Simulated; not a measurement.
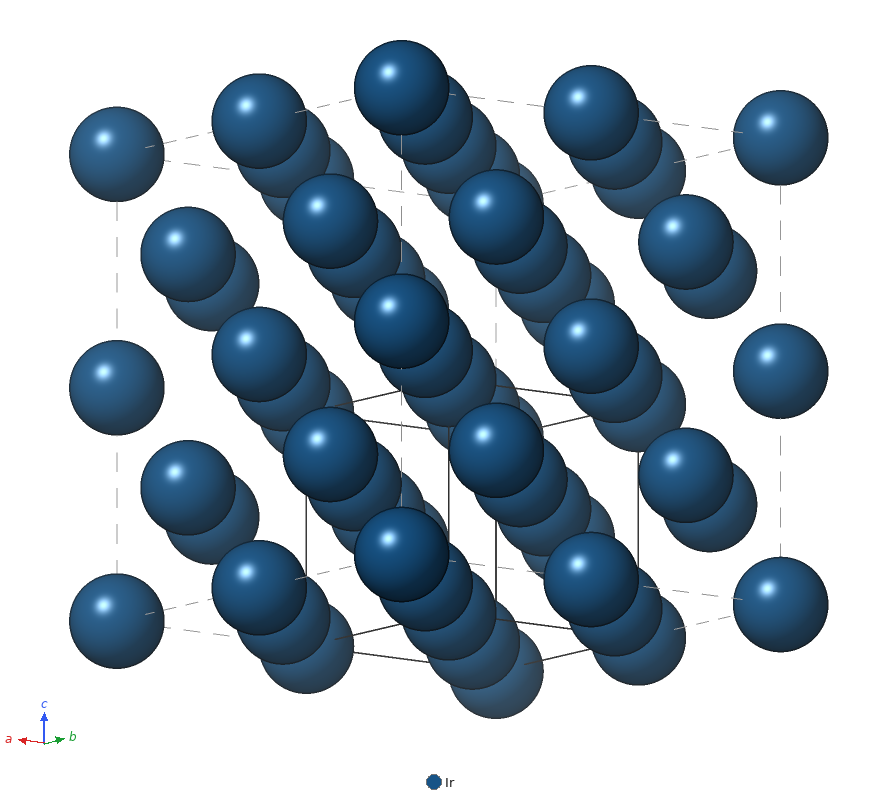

Drawn in the spheres-only manner and seen from a general direction. 2×2×2 cells are drawn; the solid outline is the conventional unit cell.

Notes on the structure:

The element is iridium. The symmetry is that of Fm-3m (No. 225), on a face-centred cubic lattice. Type of structure: face-centred cubic (Cu type). The cell holds four atoms. Ir is surrounded by twelve Ir in a cuboctahedral arrangement.

Origin of the cell: a measured structure from the Crystallography Open Database. Earlier steps of the study may have refined or changed the cell and positions. It was the input of a calculation with the program.

At this level of theory the cell isn't at rest (compressed, at 11 GPa), so its distances can differ from those at equilibrium, the more so the softer the solid.

Timing: the run behind this took 3.8 s on one thread of Arm Neoverse V1, with a peak memory of 0.27 GiB. The host was shared, so the time is rough. The program was a development build.
